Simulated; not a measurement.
**Single-point calculation of GaSb3**

The run: single-point calculation of GaSb3 (12 atoms in the cell). Method and program: DFT, PBE, dispersion d3bj, plane waves, PAW, no spin polarisation.

The structure derives from a Materials Project entry. Figures and captions count atoms from 1; the log counts them from 0 in places.

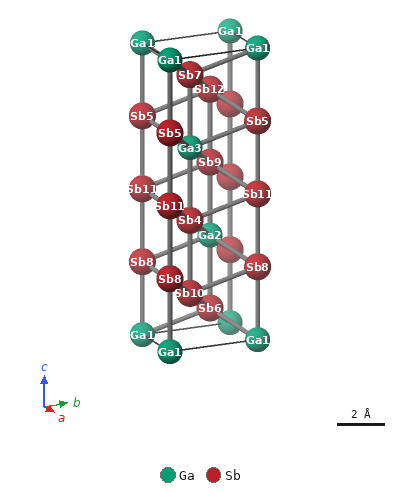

*The structure (ball-and-stick view of the reduced cell, seen slightly off an axis; atoms are numbered from 1 in the order of the input). An atom can appear more than once, as a periodic image.*

Near neighbours in the periodic cell (some may lie outside the picture): Ga has 8 Sb at 3.16 Å; Sb has 4 Ga at 3.16 Å and 4 Sb at 3.16 Å; Sb has 8 Sb at 3.16 Å.

## The input
```yaml
crystal:
  lattice:
    - [3.6478901013, -3.6478901013, 0.0]
    - [3.6478901013, 0.0, -3.6478901013]
    - [7.2957802025, 7.2957802025, 7.2957802025]
  atoms:
    - { symbol: Ga, position: [1.0, 0.0, 0.0] }
    - { symbol: Ga, position: [0.3333333333, 0.3333333333, 0.6666666667] }
    - { symbol: Ga, position: [0.6666666667, 0.6666666667, 0.3333333333] }
    - { symbol: Sb, position: [0.6666666667, 0.6666666667, 0.5833333333] }
    - { symbol: Sb, position: [1.0, 0.0, 0.25] }
    - { symbol: Sb, position: [0.3333333333, 0.3333333333, 0.9166666667] }
    - { symbol: Sb, position: [0.6666666667, 0.6666666667, 0.0833333333] }
    - { symbol: Sb, position: [1.0, 1.0, 0.75] }
    - { symbol: Sb, position: [0.3333333333, 0.3333333333, 0.4166666667] }
    - { symbol: Sb, position: [0.6666666667, 0.6666666667, 0.8333333333] }
    - { symbol: Sb, position: [1.0, 0.0, 0.5] }
    - { symbol: Sb, position: [0.3333333333, 0.3333333333, 0.1666666667] }
basis:
  ecutwfc: 420
  ecutrho_ratio: 9
  xc_grid: 4
kpoints:
  mp_grid: { grid: [11, 11, 4] }
hamiltonian:
  xc: pbe
  dispersion: d3bj
scf:
  occupations: { method: fermi_dirac, width: 0.025 }
output:
  forces: true
  eigenvalues: true
  stress: true
```

Hardware: 2 threads of Intel Xeon @ 2.50GHz (Skylake/Cascade Lake), 32 GiB of memory available, shared host.

Run as:
```bash
dft run input.yaml --threads 2 --pin off --max-ram 5120MiB --backend cpu --events-out ev --progress --plain --runs-dir out
```

## The program's output
```
Engine: dft, x86_64-unknown-linux-gnu
Pseudopotentials: kind: paw
Pseudopotential: Ga, paw, valence charge 13, recommended cutoff 420 eV (normal), Ga.paw
Pseudopotential: Sb, paw, valence charge 15, recommended cutoff 420 eV (normal), Sb.paw
Functional definition: PBE
  parameter kappa = 0.804
  parameter beta = 0.06672455060314922
  exchange = pbe_x(kappa = kappa, mu = beta*pi^2/3)
  correlation = pbe_c(beta = beta)
Crystal: 12 atoms, lattice volume = 291.257 Å³
Basis set: ecut = 420 eV, 5713 PW (Γ), exchange–correlation on 216×216×512 points (64 copies of the dense FFT grid, shifted against one another)
Bands: 105, of which v1, the nominal top of the filled ones, is band 87 counted from 1 (86 counted from 0)
Symmetry: 36 space group operations
Space group: Fm-3m (ITA 225), of the structure as read, at distance tolerance 6.6e-5 Å
k-points: 58 of 484
Non-local potential: Ga, projectors of the file, l = 0: 2, l = 1: 2, l = 2: 3, l = 3: 1
Non-local potential: Sb, projectors of the file, l = 0: 2, l = 1: 2, l = 2: 2, l = 3: 2
PAW form: soft (Blöchl's): semilocal exchange-correlation on the pseudo side does not see the compensation charge
PAW one-centre angular grid: Ga, 590 points (default); XC on 64 Gauss nodes
PAW one-centre angular grid: Sb, 590 points (default); XC on 64 Gauss nodes
Initial density: superposition of atomic densities (neutral atoms: chi_scale 0, normalization atom), corrected by the library's trained network
Initial wavefunctions: pseudopotential atomic-orbital guess
Functional: x = pbe(κ = 0.804, μ = 0.2195149727645171), c = pbe(β = 0.06672455060314922)
SCF iter   1: F=—  HF=-69712.581941 eV  |F-HF|=—  |Δ(HF+E_count)|=         —  Δρ=1.67e-3  dr2=1.31e-2  ethr=1.77e-3  ⟨swp⟩=6.4  Hψ=22985  notcnv=0  defer=108
preconditioner: auto → Kerker (q_TF=auto, 2.504 Å⁻¹)  [metal: Δε(μ)=0.007 eV  Ē_g=11.218 eV  σ=0.025 eV  W_gap=0.07  n_scr=82 (ndim 8)  ℏωp=19.9 eV  f_vac=0.000  D(μ)=8.35/eV (n_scr^D=50)]
SCF iter   2: F=—  HF=-69712.572817 eV  |F-HF|=—  |Δ(HF+E_count)|=   9.12e-3  Δρ=9.60e-4  dr2=4.46e-3  ethr=7.54e-6  ⟨swp⟩=2.3  Hψ=12453  notcnv=0  defer=411
SCF iter   3: F=—  HF=-69712.572249 eV  |F-HF|=—  |Δ(HF+E_count)|=   5.68e-4  Δρ=3.55e-4  dr2=6.02e-4  ethr=2.56e-6  ⟨swp⟩=2.2  Hψ=7651  notcnv=0  defer=411
SCF iter   4: F=—  HF=-69712.572154 eV  |F-HF|=—  |Δ(HF+E_count)|=   9.44e-5  Δρ=1.47e-4  dr2=3.72e-5  ethr=3.46e-7  ⟨swp⟩=2.0  Hψ=8050  notcnv=0  defer=411
SCF iter   5: F=—  HF=-69712.571942 eV  |F-HF|=—  |Δ(HF+E_count)|=   2.12e-4  Δρ=5.83e-5  dr2=8.13e-6  ethr=2.14e-8  ⟨swp⟩=2.0  Hψ=10657  notcnv=0  defer=411
SCF iter   6: F=—  HF=-69712.571938 eV  |F-HF|=—  |Δ(HF+E_count)|=   4.35e-6  Δρ=1.94e-5  dr2=1.50e-6  ethr=4.68e-9  ⟨swp⟩=2.0  Hψ=9772  notcnv=0  defer=411
SCF iter   7: F=—  HF=-69712.571938 eV  |F-HF|=—  |Δ(HF+E_count)|=   2.90e-7  Δρ=7.08e-6  dr2=1.02e-7  ethr=8.63e-10  ⟨swp⟩=2.0  Hψ=7095  notcnv=0  defer=411
SCF iter   8: F=-69712.571938 eV  HF=-69712.571938 eV  |F-HF|=6.77e-9  |Δ(HF+E_count)|=   4.75e-8  Δρ=1.88e-6  dr2=6.50e-9  ethr=5.75e-11  ⟨swp⟩=10.2  Hψ=27214  notcnv=0
SCF 1 converged in 8 iterations: F = -69712.571938 eV  dr2 = 6.50e-9
  greatest PAW one-centre occupation: 0.996 electrons in one spin orbital (limit 2), on the Sb atom at site 11 (counted from 0), in its partial waves of l = 2
SCF converged after 8 iterations
Free energy (F): -69712.571938 eV
Harris-Foulkes:  -69712.571938 eV  (|F-HF|=6.77e-9)
Internal energy: -69712.554846 eV  (E = F + TS)
E sigma→0 (E₀):  -69712.563392 eV
Entropy (-TS):   -0.017092 eV (-1.424 meV/atom)
Fermi energy:    11.661944 eV
--- Per-component energies (eV) ---
  E_band       = -1322.906525
  E_kinetic    = 2209.581419
  E_local      = -18039.802424  (includes V_loc(G=0)·N_el)
  E_nonlocal   = 4521.148214
  E_hartree    = 8342.409970
  E_xc         = -1458.448244
  E_vxc        = -1046.081513  (∫ρ·V_xc dr)
  E_paw        = -47126.897521  (= ΣΔE_a)
  E_vpaw       = -5652.583773  (= ΣTr[D̂ρ^β])
  E_aug_tail   = -0.000002  (compensation charges beyond the density's cutoff)
  E_ewald      = -18154.792332
  E_disp       = -5.753926  (pairwise vdW)
  E_smearing   = -0.017092  (= −TS)
  E_closure    = -0.000000  (closes the sum)
  Σ components = -69712.571938   (vs F -69712.571938, Δ=0.00e0)
--- Forces (eV/Å), atoms counted from 1 ---
  atom   1  Ga    -0.00000000     0.00000000     0.00000000
  atom   2  Ga    -0.00000000    -0.00000000     0.00000000
  atom   3  Ga    -0.00000000     0.00000000    -0.00000000
  atom   4  Sb    -0.00053132    -0.00053132    -0.00053132
  atom   5  Sb    -0.00053132    -0.00053132    -0.00053132
  atom   6  Sb    -0.00053132    -0.00053132    -0.00053132
  atom   7  Sb     0.00053132     0.00053132     0.00053132
  atom   8  Sb     0.00053132     0.00053132     0.00053132
  atom   9  Sb     0.00053132     0.00053132     0.00053132
  atom  10  Sb    -0.00000000    -0.00000000     0.00000000
  atom  11  Sb    -0.00000000     0.00000000     0.00000000
  atom  12  Sb     0.00000000     0.00000000     0.00000000
  max |Σ_I F_I| component: 3.06e-17 eV/Å
--- Stress (GPa, compression-positive) ---
        0.345352       0.073816       0.073816
        0.073816       0.345352       0.073816
        0.073816       0.073816       0.345352
  P = ⅓ Tr σ = 0.3454 GPa (3.454 kbar)
--- Band table (eV; the first three rows and the last of 58) ---
  k-point 0: bands = ["-17.6677", "-17.6677", "-17.6677", "-17.6677", "-17.6626", "-17.6626", "-17.6621", "-17.6590", "-17.6590", "-17.6508", "-17.6508", "-17.6454", "-17.6454", "-17.6454", "-17.6454", "-17.5123", "-17.5123", "-17.5117", "-17.5111", "-17.5111", "-17.5069", "-17.5069", "-17.5069", "-17.5069", "-17.5042", "-17.5042", "-17.5042", "-17.5042", "-17.4988", "-17.4988", "-17.4932", "-17.4932", "-17.4875", "-17.4875", "-17.4875", "-17.4875", "-17.4775", "-17.4775", "-17.4769", "-17.4769", "-17.4769", "-17.4769", "-17.4769", "-17.4751", "-17.4751", "-3.1007", "-3.1007", "-3.0964", "-3.0964", "-3.0949", "-3.0944", "-3.0944", "-3.0944", "-3.0944", "-3.0804", "-3.0804", "-3.0804", "-3.0804", "-3.0799", "-3.0799", "-1.2386", "-0.3425", "-0.3425", "2.4303", "2.4303", "4.1448", "4.2949", "4.2949", "5.2755", "6.8660", "6.8660", "7.9882", "7.9882", "7.9882", "7.9882", "8.8759", "8.9440", "8.9440", "8.9448", "9.1361", "9.1361", "9.1370", "9.1741", "9.1741", "9.1741", "9.1741", "9.6286", "9.6286", "10.9098", "10.9098", "10.9112", "12.3140", "12.3140", "12.3140", "12.3140", "13.8731", "13.8731", "14.1058", "14.1058", "15.1062", "15.1062", "15.8175", "15.8175", "16.5489", "16.5489"]
  k-point 1: bands = ["-17.6690", "-17.6690", "-17.6660", "-17.6660", "-17.6630", "-17.6630", "-17.6619", "-17.6604", "-17.6577", "-17.6503", "-17.6503", "-17.6472", "-17.6472", "-17.6440", "-17.6440", "-17.5124", "-17.5124", "-17.5104", "-17.5101", "-17.5101", "-17.5098", "-17.5098", "-17.5061", "-17.5061", "-17.5042", "-17.5042", "-17.5022", "-17.5017", "-17.5017", "-17.5009", "-17.4925", "-17.4920", "-17.4920", "-17.4883", "-17.4834", "-17.4834", "-17.4784", "-17.4782", "-17.4782", "-17.4774", "-17.4774", "-17.4762", "-17.4762", "-17.4751", "-17.4751", "-3.1024", "-3.0986", "-3.0962", "-3.0962", "-3.0954", "-3.0950", "-3.0950", "-3.0940", "-3.0940", "-3.0805", "-3.0805", "-3.0803", "-3.0803", "-3.0800", "-3.0800", "-1.1814", "-0.7281", "0.1150", "1.7231", "3.1610", "4.0510", "4.2080", "4.4698", "5.1302", "6.6098", "7.2788", "7.9296", "7.9296", "8.1187", "8.1187", "8.3787", "8.5896", "8.6431", "8.6431", "8.9143", "8.9606", "8.9606", "9.4405", "9.4405", "9.4440", "9.4440", "10.0395", "10.5496", "10.8802", "10.8802", "11.4463", "11.5425", "11.5425", "12.5527", "12.8709", "13.2003", "13.2003", "13.8649", "15.1849", "15.3540", "15.3540", "15.4834", "15.4834", "15.9508", "16.9555"]
  k-point 2: bands = ["-17.6695", "-17.6695", "-17.6643", "-17.6643", "-17.6643", "-17.6643", "-17.6614", "-17.6614", "-17.6572", "-17.6490", "-17.6490", "-17.6490", "-17.6490", "-17.6435", "-17.6435", "-17.5117", "-17.5117", "-17.5117", "-17.5117", "-17.5082", "-17.5082", "-17.5082", "-17.5082", "-17.5068", "-17.5068", "-17.5035", "-17.5035", "-17.5025", "-17.4985", "-17.4985", "-17.4957", "-17.4957", "-17.4915", "-17.4825", "-17.4825", "-17.4803", "-17.4803", "-17.4803", "-17.4803", "-17.4776", "-17.4776", "-17.4755", "-17.4755", "-17.4755", "-17.4755", "-3.1030", "-3.0967", "-3.0967", "-3.0956", "-3.0956", "-3.0956", "-3.0956", "-3.0939", "-3.0939", "-3.0804", "-3.0804", "-3.0802", "-3.0802", "-3.0802", "-3.0802", "-1.0104", "-1.0104", "0.4268", "1.3225", "3.7395", "3.7395", "4.1816", "4.7780", "4.7780", "6.5231", "7.8186", "7.8186", "7.9155", "7.9155", "8.3371", "8.3371", "8.3371", "8.3371", "8.5052", "8.5052", "8.8800", "8.8800", "9.6091", "9.6091", "9.6091", "9.6091", "11.0141", "11.0141", "11.0141", "11.0141", "11.2405", "11.2405", "11.4805", "11.8212", "12.5742", "12.5742", "13.8789", "13.8789", "14.7391", "14.7391", "15.8412", "16.0199", "16.0199", "16.0199", "16.0199"]
  k-point 57: bands = ["-17.6713", "-17.6713", "-17.6705", "-17.6658", "-17.6651", "-17.6651", "-17.6607", "-17.6606", "-17.6606", "-17.6436", "-17.6436", "-17.6434", "-17.6422", "-17.6415", "-17.6415", "-17.5114", "-17.5114", "-17.5080", "-17.5079", "-17.5079", "-17.5072", "-17.5068", "-17.5068", "-17.5058", "-17.5040", "-17.5040", "-17.5035", "-17.5005", "-17.4990", "-17.4990", "-17.4890", "-17.4890", "-17.4890", "-17.4885", "-17.4879", "-17.4879", "-17.4865", "-17.4843", "-17.4843", "-17.4829", "-17.4829", "-17.4820", "-17.4736", "-17.4716", "-17.4716", "-3.1011", "-3.1008", "-3.1008", "-3.0974", "-3.0974", "-3.0969", "-3.0907", "-3.0899", "-3.0899", "-3.0845", "-3.0845", "-3.0834", "-3.0805", "-3.0804", "-3.0804", "0.8354", "1.0391", "1.0391", "1.6002", "1.8819", "1.8819", "2.5637", "2.5637", "3.0987", "4.7059", "4.7059", "5.1704", "7.9010", "7.9046", "7.9046", "7.9627", "8.5291", "8.5291", "9.1449", "9.1449", "10.3136", "10.4015", "10.4225", "10.4225", "11.0502", "11.4873", "12.1285", "12.1285", "12.5600", "12.5600", "13.5788", "13.6227", "13.6227", "13.9495", "14.2222", "14.2222", "14.8922", "14.8922", "15.3331", "16.2074", "16.2074", "16.2703", "16.5739", "16.5739", "16.7374"]
```

## Summary

| quantity | value |
| --- | --- |
| outcome | converged |
| space group (tolerance 0.01 Å) | Fm-3m (225) |
| electrons treated | 174 |
| free energy | −69712.5719 eV |
| Fermi energy | 11.662 eV |
| gap on the k-point mesh | none (metallic) |
| pressure | 0.35 GPa |
| largest force (length of the vector) | 0.001 eV/Å |
| wall time | 58 s (CPU time 1.9 min) |
| peak memory | 2.5 GiB |

## Notes

Settings chosen away from the usual ones: scf.occupations.method set to fermi_dirac (from gaussian); scf.occupations.width set to 0.025 (from 0.15); basis.ecutrho_ratio set to 9; basis.xc_grid set to 4.
